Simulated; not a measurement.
**Cs2HfF6 (P-3m1): V_F, q = 0**

Aim: the structure, spin and electronic states of V_F in Cs2HfF6 (P-3m1) with charge 0. The model is a cell of 54 host atoms with 1 F taken out.

Program: an electronic-structure code. Level of theory: plane-wave PAW DFT, LDA; relaxation and single points of a defect supercell. Results are calculated unless marked as measured.

## 1. Set-up

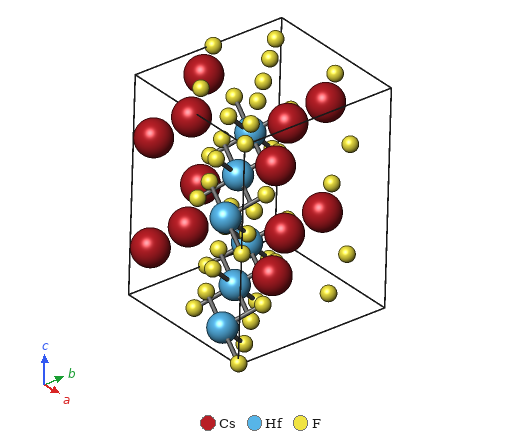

The starting structure, seen slightly off an axis (caesium red, hafnium blue, fluorine yellow). Bonds to atoms that aren't drawn are left out. Some periodic images of atoms are drawn too.

The cell holds 53 atoms: 12 Cs, 6 Hf and 35 F. Cell: a = 10.717 Å, b = 10.717 Å, c = 9.580 Å, α = 90.0°, β = 90.0°, γ = 120.0°. It derives from Cs2HfF6 (space group P-3m1). Nearest the centre at fractional (0.667, 0.488, 0.386): Hf35 at 1.99 Å, F50 at 2.75 Å, F52 at 2.75 Å, F17 at 2.87 Å, F13 at 2.87 Å, Cs6 at 2.97 Å, F23 at 3.09 Å, F25 at 3.09 Å.

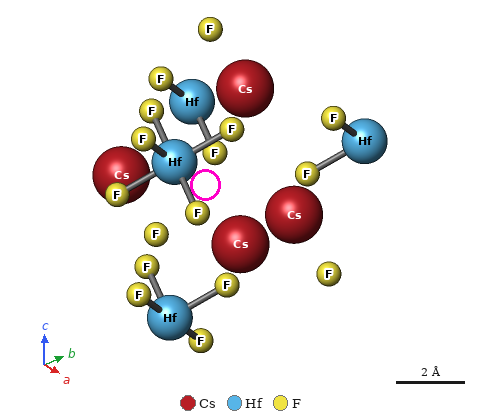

The atoms within 5 Å of the centre. A ring marks the centre wherever it is empty.

Coordinates:

```xyz
53
Lattice="9.2808 5.3583 0.0000 -9.2808 5.3583 0.0000 0.0000 0.0000 9.5797" Properties=species:S:1:pos:R:3 pbc="T T T"
Cs   -6.1872    3.5722    3.3600
Cs    0.0000    3.5722    3.3600
Cs    6.1872    3.5722    3.3600
Cs   -3.0936    1.7861    1.4299
Cs    3.0936    1.7861    1.4299
Cs    0.0000    7.1444    1.4299
Hf    0.0000    0.0000    0.0000
Hf   -3.0936    5.3583    0.0000
Hf    3.0936    5.3583    0.0000
F    -1.4375    0.8299    3.6967
F    -4.5311    6.1882    3.6967
F    -3.0936    3.6984    3.6967
F     3.0936    3.6984    3.6967
F     0.0000    9.0567    3.6967
F     1.4375    0.8299    3.6967
F    -1.6561    6.1882    3.6967
F     4.5311    6.1882    3.6967
F    -7.8434    4.5284    1.0932
F    -1.6561    4.5284    1.0932
F     4.5311    4.5284    1.0932
F     0.0000    1.6599    1.0932
F    -3.0936    7.0181    1.0932
F     3.0936    7.0181    1.0932
F    -4.5311    4.5284    1.0932
F     1.6561    4.5284    1.0932
F     7.8434    4.5284    1.0932
Cs   -6.1872    3.5722    8.1498
Cs    0.0000    3.5722    8.1498
Cs    6.1872    3.5722    8.1498
Cs   -3.0936    1.7861    6.2197
Cs    3.0936    1.7861    6.2197
Cs    0.0000    7.1444    6.2197
Hf    0.0000    0.0000    4.7899
Hf   -3.0936    5.3583    4.7899
Hf    3.0936    5.3583    4.7899
F    -1.4375    0.8299    8.4865
F    -4.5311    6.1882    8.4865
F     1.6561    6.1882    8.4865
F    -3.0936    3.6984    8.4865
F     3.0936    3.6984    8.4865
F     0.0000    9.0567    8.4865
F     1.4375    0.8299    8.4865
F    -1.6561    6.1882    8.4865
F     4.5311    6.1882    8.4865
F    -7.8434    4.5284    5.8830
F    -1.6561    4.5284    5.8830
F     4.5311    4.5284    5.8830
F     0.0000    1.6599    5.8830
F    -3.0936    7.0181    5.8830
F     3.0936    7.0181    5.8830
F    -4.5311    4.5284    5.8830
F     1.6561    4.5284    5.8830
F     7.8434    4.5284    5.8830
```

Screening for the image-charge correction: ε∞ = (2.52, 2.52, 2.43), ε0 = (7.66, 7.66, 7.56), computed on the host (DFPT, LDA).

The cell's shortest repeat is 9.6 Å.

The run is spin-polarised, with the moment locked to 1 μB.

## 2. Relaxing the atoms, LDA

Each atom starts 0.05 Å or so off its site in a random direction: a symmetric start keeps its symmetry, and would miss off-centre moves and Jahn–Teller distortions. Forces are taken at the zone centre alone. The electron count is odd, so at least one spin is unpaired; this run locks the moment at 1 μB.

q0_M1.relax/input.yaml

```yaml
crystal:
  lattice:
    - [9.2808302, 5.35828981, 0.0]
    - [-9.2808302, 5.35828981, 0.0]
    - [0.0, 0.0, 4.78986295]
  atoms:
    - { symbol: Cs, position: [0.0, 0.66666667, 0.70147652] }
    - { symbol: Cs, position: [0.33333333, 0.33333333, 0.70147652] }
    - { symbol: Cs, position: [0.66666667, 0.0, 0.70147652] }
    - { symbol: Cs, position: [0.0, 0.33333333, 0.29852348] }
    - { symbol: Cs, position: [0.33333333, 0.0, 0.29852348] }
    - { symbol: Cs, position: [0.66666667, 0.66666667, 0.29852348] }
    - { symbol: Hf, position: [0.0, 0.0, 0.0] }
    - { symbol: Hf, position: [0.33333333, 0.66666667, 0.0] }
    - { symbol: Hf, position: [0.66666667, 0.33333333, 0.0] }
    - { symbol: F, position: [0.0, 0.15488662, 0.77177225] }
    - { symbol: F, position: [0.33333333, 0.82155329, 0.77177225] }
    - { symbol: F, position: [0.66666667, 0.48821995, 0.77177225] }
    - { symbol: F, position: [0.17844671, 0.51178005, 0.77177225] }
    - { symbol: F, position: [0.51178005, 0.17844671, 0.77177225] }
    - { symbol: F, position: [0.84511338, 0.84511338, 0.77177225] }
    - { symbol: F, position: [0.15488662, 0.0, 0.77177225] }
    - { symbol: F, position: [0.48821995, 0.66666667, 0.77177225] }
    - { symbol: F, position: [0.82155329, 0.33333333, 0.77177225] }
    - { symbol: F, position: [0.0, 0.84511338, 0.22822775] }
    - { symbol: F, position: [0.33333333, 0.51178005, 0.22822775] }
    - { symbol: F, position: [0.66666667, 0.17844671, 0.22822775] }
    - { symbol: F, position: [0.15488662, 0.15488662, 0.22822775] }
    - { symbol: F, position: [0.48821995, 0.82155329, 0.22822775] }
    - { symbol: F, position: [0.82155329, 0.48821995, 0.22822775] }
    - { symbol: F, position: [0.17844671, 0.66666667, 0.22822775] }
    - { symbol: F, position: [0.51178005, 0.33333333, 0.22822775] }
    - { symbol: F, position: [0.84511338, 0.0, 0.22822775] }
  supercell: [1, 1, 2]
  defects: [{ vacancy: 11 }]
basis:
  ecutwfc: 420
  xc_grid: 2
hamiltonian:
  xc: lda
kpoints:
  mp_grid: { grid: [1, 1, 1] }
magnetization:
  spin_polarized: true
  initial_magnetization: 1
  spin_locking: { lock_magnetization: hard }
scf:
  occupations: { method: fixed }
  max_iter: 60
output:
  forces: true
  charged_corrections: { epsilon: [2.52, 2.52, 2.43], static_epsilon: [7.66, 7.66, 7.56] }
relax:
  f_tol: 0.03
  max_steps: 80
  random_displacement: { amplitude: 0.05, seed: 5738 }
checkpoint:
  write: "../q0_M1.relax.run"
  compress: false
  write_wavefunctions: true
  write_every: 100000
```

On the command line:

```bash
$ dft run input.yaml --threads 4 --pin off --max-ram 6594MiB --backend cpu --events-out ev --progress --plain --runs-dir out
```

Numbers of over 12 decimals in the logs are rounded to 6 here.

What it wrote:

```text
[... repeated set-up lines and file paths are left out, and long positions are rounded to six places ...]
Engine: dft, aarch64-unknown-linux-gnu
Pseudopotentials: kind: paw
Pseudopotential: Cs, paw, valence charge 9, recommended cutoff 420 eV (normal), Cs.paw
Pseudopotential: Hf, paw, valence charge 26, recommended cutoff 420 eV (normal), Hf.paw
Pseudopotential: F, paw, valence charge 7, recommended cutoff 420 eV (normal), F.paw
Functional definition: SPW92
  exchange = slater_x
  correlation = pw_c
Crystal: 53 atoms, lattice volume = 952.788 Å³
Basis set: ecut = 420 eV, 18495 PW (Γ), exchange–correlation on 144×144×144 points (8 copies of the dense FFT grid, shifted against one another)
Bands: 308, of which v1, the nominal top of the filled ones, is band 255 counted from 1 (254 counted from 0)
Symmetry: 1 space group operations
k-points: 1
Non-local potential: Cs, projectors of the file, l = 0: 3, l = 1: 2, l = 2: 2, l = 3: 2
Non-local potential: Hf, projectors of the file, l = 0: 3, l = 1: 2, l = 2: 2, l = 3: 3
Non-local potential: F, projectors of the file, l = 0: 2, l = 1: 2, l = 2: 1
PAW form: soft (Blöchl's): semilocal exchange-correlation on the pseudo side does not see the compensation charge
PAW frozen core: Cs, regenerated for the run's functional, and the local potential with it (the file was generated under x = pbe(κ = 0.804, μ = 0.219515), c = pbe(β = 0.066725))
PAW frozen core: Hf, regenerated for the run's functional, and the local potential with it (the file was generated under x = pbe(κ = 0.804, μ = 0.219515), c = pbe(β = 0.066725))
PAW frozen core: F, regenerated for the run's functional, and the local potential with it (the file was generated under x = pbe(κ = 0.804, μ = 0.219515), c = pbe(β = 0.066725))
PAW one-centre angular grid: Cs, 194 points (default); XC on 64 Gauss nodes
PAW one-centre angular grid: Hf, 590 points (default); XC on 64 Gauss nodes
PAW one-centre angular grid: F, 110 points (default); XC on 64 Gauss nodes
Initial density: superposition of atomic densities (chi_scale 0.1, normalization cell, long waves kept (reshape's long-wave potential 0.22 eV rms))
Starting moments: Σ|m| = 1 μB on 53 of 53 sites
Initial wavefunctions: pseudopotential atomic-orbital guess
Functional: x = slater, c = lda
SCF iter   1: F=—  HF=-186905.793576 eV  |F-HF|=—  |Δ(HF+E_count)|=         —  Δρ=1.17e-1 (↑1.17e-1 ↓1.16e-1)  dr2=5.91e2  dr2_m=2.59e-1  M=1.000 μB ∫|m|=1.106 μB  β_m=0.30  ethr=3.10e-3  ⟨swp⟩=5.0  Hψ=1966  notcnv=0  defer=102
preconditioner: auto → Resta (q_TF=auto, 2.458 Å⁻¹)  ε∞=3.8  [insulator: Δε(μ)=0.016 eV  Ē_g=15.371 eV  n_scr=252 (ndim 8)  ℏωp=25.8 eV  f_vac=0.008  ε∞_Penn≈3.8]
spin=Collinear: Resta preconditioning applied to the charge; magnetization (m = ρ↑ − ρ↓) channel mixes plain (no charge-response kernel on spin).
SCF iter   2: F=—  HF=-186795.688684 eV  |F-HF|=—  |Δ(HF+E_count)|=    1.10e2  Δρ=2.35e-2 (↑2.35e-2 ↓2.32e-2)  dr2=2.80e1  dr2_m=9.35e-2  M=1.000 μB ∫|m|=1.057 μB  β_m=0.32  ethr=3.10e-3  ⟨swp⟩=4.0  Hψ=1468  notcnv=0  defer=100
SCF iter   3: F=—  HF=-186788.134102 eV  |F-HF|=—  |Δ(HF+E_count)|=    7.55e0  Δρ=1.48e-2 (↑1.47e-2 ↓1.48e-2)  dr2=1.13e1  dr2_m=4.09e-2  M=1.000 μB ∫|m|=1.040 μB  β_m=0.52  ethr=3.10e-3  ⟨swp⟩=2.0  Hψ=1058  notcnv=0  defer=96
SCF iter   4: F=—  HF=-186783.906083 eV  |F-HF|=—  |Δ(HF+E_count)|=    4.23e0  Δρ=4.56e-3 (↑4.46e-3 ↓4.56e-3)  dr2=1.29e0  dr2_m=2.37e-3  M=1.000 μB ∫|m|=1.027 μB  β_m=0.55  ethr=2.23e-3  ⟨swp⟩=3.5  Hψ=1222  notcnv=0  defer=99
SCF iter   5: F=—  HF=-186783.674338 eV  |F-HF|=—  |Δ(HF+E_count)|=   2.32e-1  Δρ=2.69e-3 (↑2.65e-3 ↓2.69e-3)  dr2=3.75e-1  dr2_m=3.23e-4  M=1.000 μB ∫|m|=1.023 μB  β_m=0.72  ethr=2.54e-4  ⟨swp⟩=3.0  Hψ=1124  notcnv=0  defer=102
SCF iter   6: F=—  HF=-186783.608327 eV  |F-HF|=—  |Δ(HF+E_count)|=   6.60e-2  Δρ=8.52e-4 (↑8.23e-4 ↓8.52e-4)  dr2=2.62e-2  dr2_m=5.69e-5  M=1.000 μB ∫|m|=1.025 μB  β_m=0.62  ethr=7.36e-5  ⟨swp⟩=3.0  Hψ=1475  notcnv=0  defer=102
SCF iter   7: F=—  HF=-186783.593061 eV  |F-HF|=—  |Δ(HF+E_count)|=   1.53e-2  Δρ=3.23e-4 (↑3.23e-4 ↓3.10e-4)  dr2=4.73e-3  dr2_m=5.68e-5  M=1.000 μB ∫|m|=1.025 μB  β_m=0.81  ethr=5.14e-6  ⟨swp⟩=4.0  Hψ=1041  notcnv=0  defer=103
SCF iter   8: F=—  HF=-186783.597660 eV  |F-HF|=—  |Δ(HF+E_count)|=   4.60e-3  Δρ=1.76e-4 (↑1.76e-4 ↓1.73e-4)  dr2=1.16e-3  dr2_m=5.94e-6  M=1.000 μB ∫|m|=1.024 μB  β_m=0.79  ethr=9.29e-7  ⟨swp⟩=3.0  Hψ=1136  notcnv=0  defer=103
SCF iter   9: F=—  HF=-186783.597528 eV  |F-HF|=—  |Δ(HF+E_count)|=   1.32e-4  Δρ=8.55e-5 (↑8.55e-5 ↓8.33e-5)  dr2=1.99e-4  dr2_m=8.02e-7  M=1.000 μB ∫|m|=1.024 μB  β_m=0.73  ethr=2.28e-7  ⟨swp⟩=2.5  Hψ=1026  notcnv=0  defer=103
SCF iter  10: F=—  HF=-186783.597489 eV  |F-HF|=—  |Δ(HF+E_count)|=   3.91e-5  Δρ=3.43e-5 (↑3.43e-5 ↓3.40e-5)  dr2=3.52e-5  dr2_m=1.15e-7  M=1.000 μB ∫|m|=1.024 μB  β_m=0.73  ethr=3.91e-8  ⟨swp⟩=2.0  Hψ=1030  notcnv=0  defer=103
SCF iter  11: F=-186783.597483 eV  HF=-186783.597485 eV  |F-HF|=1.52e-6  |Δ(HF+E_count)|=   4.00e-6  Δρ=9.71e-6 (↑9.46e-6 ↓9.71e-6)  dr2=3.64e-6  dr2_m=1.62e-8  M=1.000 μB ∫|m|=1.024 μB  ethr=4.42e-9  ⟨swp⟩=4.0  Hψ=1826  notcnv=0
SCF 1 converged in 11 iterations: F = -186783.597483 eV  dr2 = 3.64e-6
  greatest PAW one-centre occupation: 0.999 electrons in one spin orbital (limit 2), on the Hf atom at site 8 (counted from 0), in its partial waves of l = 3
relax step   1: F+E_penalty+E_count = -186783.59748346 eV  Δ(F+E_penalty+E_count) = +0.000e0 eV  max|allowed force component| = 2.397e0 eV/Å  Δτ_max = 0.0000 Å  (11 SCF iters, dr2 threshold 2.25e-5 eV, accepted)
[... the SCF cycles and remarks between the steps are left out from here to the last step ...]
relax step   2: F+E_penalty+E_count = -186783.94241436 eV  Δ(F+E_penalty+E_count) = -3.449e-1 eV  max|allowed force component| = 7.775e-1 eV/Å  Δτ_max = 0.1943 Å  (7 SCF iters, dr2 threshold 1.00e-4 eV, accepted)
relax step   3: F+E_penalty+E_count = -186784.18102918 eV  Δ(F+E_penalty+E_count) = -2.386e-1 eV  max|allowed force component| = 9.371e-2 eV/Å  Δτ_max = 0.1302 Å  (6 SCF iters, dr2 threshold 3.78e-5 eV, accepted)
relax step   4: F+E_penalty+E_count = -186784.19915593 eV  Δ(F+E_penalty+E_count) = -1.813e-2 eV  max|allowed force component| = 1.147e-1 eV/Å  Δτ_max = 0.1175 Å  (10 SCF iters, accepted)
relax step   5: F+E_penalty+E_count = -186784.20423905 eV  Δ(F+E_penalty+E_count) = -5.083e-3 eV  max|allowed force component| = 1.721e-1 eV/Å  Δτ_max = 0.0761 Å  (9 SCF iters, accepted)
relax step   6: F+E_penalty+E_count = -186784.20677029 eV  Δ(F+E_penalty+E_count) = -2.531e-3 eV  max|allowed force component| = 7.159e-2 eV/Å  Δτ_max = 0.0222 Å  (5 SCF iters, dr2 threshold 2.96e-5 eV, accepted)
SCF iter   1: F=—  HF=-186784.207570 eV  |F-HF|=—  |Δ(HF+E_count)|=         —  Δρ=4.07e-4 (↑4.07e-4 ↓3.94e-4)  dr2=4.39e-3  dr2_m=1.64e-5  M=1.000 μB ∫|m|=1.034 μB  β_m=0.30  ethr=6.93e-6  ⟨swp⟩=5.0  Hψ=1416  notcnv=0  defer=103
SCF iter   2: F=—  HF=-186784.206522 eV  |F-HF|=—  |Δ(HF+E_count)|=   1.05e-3  Δρ=2.55e-4 (↑2.55e-4 ↓2.46e-4)  dr2=1.71e-3  dr2_m=7.70e-6  M=1.000 μB ∫|m|=1.034 μB  β_m=0.53  ethr=8.63e-7  ⟨swp⟩=2.0  Hψ=1181  notcnv=0  defer=103
SCF iter   3: F=—  HF=-186784.205864 eV  |F-HF|=—  |Δ(HF+E_count)|=   6.58e-4  Δρ=4.16e-5 (↑4.16e-5 ↓4.08e-5)  dr2=3.70e-5  dr2_m=2.29e-7  M=1.000 μB ∫|m|=1.034 μB  β_m=0.70  ethr=3.36e-7  ⟨swp⟩=2.5  Hψ=1032  notcnv=0  defer=103
SCF iter   4: F=—  HF=-186784.207441 eV  |F-HF|=—  |Δ(HF+E_count)|=   1.58e-3  Δρ=2.29e-5 (↑2.29e-5 ↓2.28e-5)  dr2=1.22e-5  dr2_m=9.55e-9  M=1.000 μB ∫|m|=1.034 μB  β_m=0.61  ethr=7.26e-9  ⟨swp⟩=2.0  Hψ=1015  notcnv=0  defer=98
SCF iter   5: F=—  HF=-186784.207438 eV  |F-HF|=—  |Δ(HF+E_count)|=   3.15e-6  Δρ=3.93e-6 (↑3.93e-6 ↓3.93e-6)  dr2=6.46e-7  dr2_m=9.09e-10  M=1.000 μB ∫|m|=1.034 μB  β_m=0.80  ethr=2.40e-9  ⟨swp⟩=2.0  Hψ=979  notcnv=0  defer=98
SCF iter   6: F=-186784.207437 eV  HF=-186784.207438 eV  |F-HF|=4.82e-8  |Δ(HF+E_count)|=   7.71e-8  Δρ=1.36e-6 (↑1.33e-6 ↓1.36e-6)  dr2=9.92e-8  dr2_m=1.45e-10  M=1.000 μB ∫|m|=1.034 μB  ethr=1.96e-11  ⟨swp⟩=4.0  Hψ=1868  notcnv=0
SCF 7 converged in 6 iterations: F = -186784.207437 eV  dr2 = 9.92e-8
relax step   7: F+E_penalty+E_count = -186784.20743749 eV  Δ(F+E_penalty+E_count) = -6.672e-4 eV  max|allowed force component| = 1.546e-2 eV/Å  Δτ_max = 0.0080 Å  (6 SCF iters, accepted)
NSCF: frozen V_eff on 1 k-points
the band table was solved once a step of the walk had ended and its energy, with any forces and stress, was formed, with the checks that follow a solve (2531 applications of the Hamiltonian). They found nothing against the state; [...]
SCF converged after 6 iterations
Stability checked in part: among states of this total moment the steps that led to this state did not find it unstable. No probe was made; neither looks for a lower state of another moment (fixed_total_moment; see scf.lower_state_search)
Magnetization: 1.0000 μB (255.0000 up, 254.0000 down)
Absolute magnetization: 1.0363 μB (∫|ρ↑−ρ↓|, with the PAW one-centre terms)
Spin contamination: 0.0007 ħ² per cell (⟨S²⟩ above its minimum at these occupations)
Per-site moments (μB) at R_I (Å): [(0.0092636, 1.210542), (0.00932677, 1.210713), (0.00100366, 1.218880), [... 50 left out ...]
Free energy (F): -186784.207437 eV
Harris-Foulkes:  -186784.207438 eV  (|F-HF|=4.82e-8)
Internal energy: -186784.207437 eV  (E = F + TS)
E sigma→0 (E₀):  -186784.207437 eV
Fermi energy:    9.024339 (↑ 9.024339, ↓ 3.075726) eV
--- Per-component energies (eV) ---
  E_band       = -3012.130833
  E_kinetic    = 11430.161996
  E_local      = -78759.536252  (includes V_loc(G=0)·N_el)
  E_nonlocal   = -4342.483866
  E_hartree    = 34725.403241
  E_xc         = -6596.365065
  E_vxc        = -6662.438131  (∫ρ·V_xc dr)
  E_paw        = -105511.592464  (= ΣΔE_a)
  E_vpaw       = 5871.286872  (= ΣTr[D̂ρ^β])
  E_aug_tail   = 0.070674  (compensation charges beyond the density's cutoff)
  E_ewald      = -37751.819642
  E_core_change = 21.953941  (= ΣΔE_core)
  E_smearing   = -0.000000  (= −TS)
  E_closure    = 0.000000  (closes the sum)
  Σ components = -186784.207437   (vs F -186784.207437, Δ=0.00e0)
--- Forces (eV/Å), atoms counted from 1 ---
  atom   1  Cs     0.00327625    -0.00554535    -0.00217653
  atom   2  Cs     0.00462297    -0.00078210    -0.00127843
  [... 3 atoms left out ...]
  atom   6  Cs     0.00288284    -0.00222237    -0.00156378
  [... 6 atoms left out ...]
  atom  13  F     -0.00241072    -0.00497699    -0.00483889
  [... 3 atoms left out ...]
  atom  17  F      0.00339310     0.00562530    -0.00519372
  [... 5 atoms left out ...]
  atom  23  F      0.00019103    -0.00092561     0.00072733
  [... 1 atom left out ...]
  atom  25  F      0.00187787     0.00208979    -0.00033633
  [... 9 atoms left out ...]
  atom  35  Hf     0.01146399    -0.00970909     0.01545525
  [... 14 atoms left out ...]
  atom  50  F     -0.00637545    -0.00124882    -0.00061761
  [... 1 atom left out ...]
  atom  52  F      0.00030210     0.00682780    -0.00271976
  [... 1 atom left out ...]
  max |Σ_I F_I| component: 3.52e-5 eV/Å
--- Band table (eV) ---
  k-point 0 ↑: bands = ["-55.2757", "-55.2424", "-55.2422", "-55.2394", [... 300 left out ...] "13.8788", "13.9439", "13.9469", "13.9662"]
  k-point 0 ↓: bands = ["-55.2751", "-55.2422", "-55.2421", "-55.2390", [... 300 left out ...] "13.9085", "13.9580", "13.9627", "13.9830"]
--- Relaxed structure (7 steps of the walk, 7 accepted, 0 SCFs on fresh bases) ---
  F+E_penalty+E_count = -186784.20743749 eV   max|allowed force component| = 1.546e-2 eV/Å
  atoms:
    - { symbol: Cs, position: [0.002060, 0.666707, 0.349900] }
    - { symbol: Cs, position: [0.331616, 0.331367, 0.349895] }
    [... 3 atoms left out ...]
    - { symbol: Cs, position: [0.666773, 0.668158, 0.148297] }
    [... 6 atoms left out ...]
    - { symbol: F, position: [0.505936, 0.176007, 0.397942] }
    [... 3 atoms left out ...]
    - { symbol: F, position: [0.827566, 0.336542, 0.398197] }
    [... 5 atoms left out ...]
    - { symbol: F, position: [0.824489, 0.490932, 0.109520] }
    [... 1 atom left out ...]
    - { symbol: F, position: [0.508854, 0.332978, 0.109428] }
    [... 9 atoms left out ...]
    - { symbol: Hf, position: [0.666787, 0.329227, 0.509727] }
    [... 14 atoms left out ...]
    - { symbol: F, position: [0.815883, 0.502860, 0.605277] }
    [... 1 atom left out ...]
    - { symbol: F, position: [0.517744, 0.353515, 0.605767] }
    [... 1 atom left out ...]
```

Elapsed: 84 s, on 4 threads of Arm Neoverse V2, shared host; peak memory 1.9 GiB; 5.4 min of CPU time.

Step by step:

```
step  energy less that of the first step (eV)  largest force component (eV/Å)
   1                                   0.0000                          2.3969
   2                                  -0.3449                          0.7775
   3                                  -0.5835                          0.0937
   4                                  -0.6017                          0.1147
   5                                  -0.6068                          0.1721
   6                                  -0.6093                          0.0716
   7                                  -0.6100                          0.0155
```

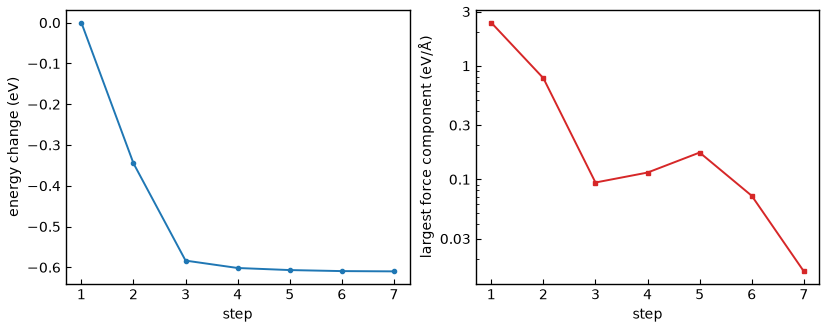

Energy and largest force along the relaxation.

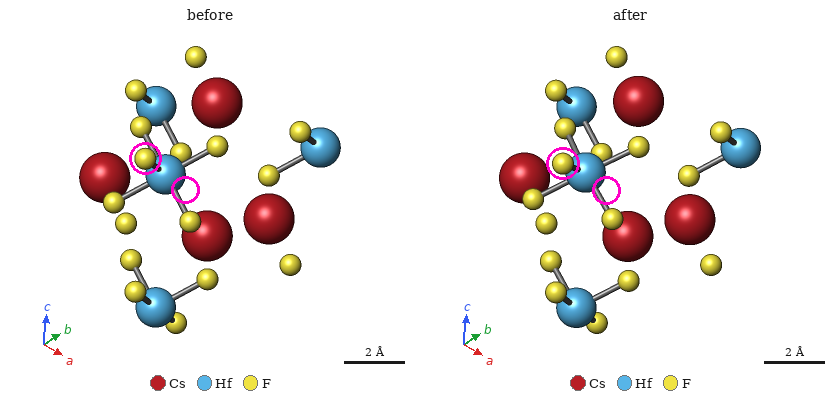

Before and after: the atoms that start within 5 Å of the centre. F47, which moves most, is ringed if it is among them. A ring with no atom in it marks the empty centre.

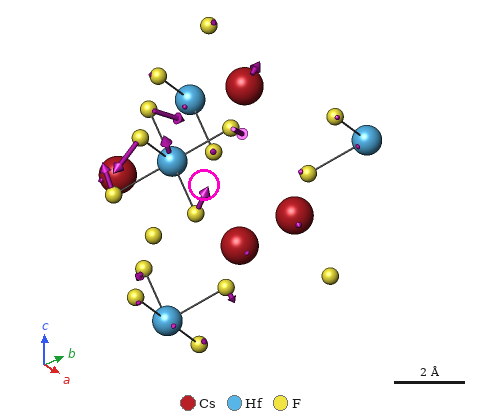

Displacements in the relaxation from the typed sites near the centre, exaggerated, the mean shift taken out; the longest in the cell stands for 0.21 Å. A ring marks the centre wherever it is empty.

The atoms that moved most (Å, from the sites as typed, ahead of the random displacement, the mean shift of all atoms taken out):

```
atom      dx      dy      dz  length
 F47   0.153  -0.094  -0.111   0.211
 F50  -0.184   0.045  -0.084   0.207
 F52  -0.128   0.137  -0.079   0.203
 F17   0.030   0.046   0.119   0.131
 F13  -0.027  -0.048   0.116   0.129
Hf35   0.044  -0.025   0.094   0.107
Cs32  -0.055   0.032   0.050   0.081
 F44  -0.027  -0.013  -0.051   0.059
```

The largest force component ends at 0.0155 eV/Å, within the tolerance of 0.03 eV/Å. The energy fell by 0.61 eV, counted from the randomly displaced start.

Neighbours of the ideal centre at the end:

```
atom  distance (Å)
Hf35         2.077
 F50         2.598
 F52         2.601
 F13         2.900
 F17         2.904
 Cs6         2.983
 Cs2         3.131
 Cs1         3.134
 F23         3.134
 F25         3.135
```

[end of part 1 of 2]

[Logs are printed without paths, hosts, clocks, repeated set-up lines and the standing remarks that a program may print on its own settings, such as how far it seeks lower states.]

[Hosts, paths, dates, database ids (printed as entryN), source tags and the programs' standing remarks are cut or masked in the printed files.]

[A defect's name tells the site on which it was built; relaxed atoms can leave that site.]

[For some hosts the program warned that the k-mesh of the response run may be too coarse for force constants and the static dielectric constant; such warnings are not shown here.]
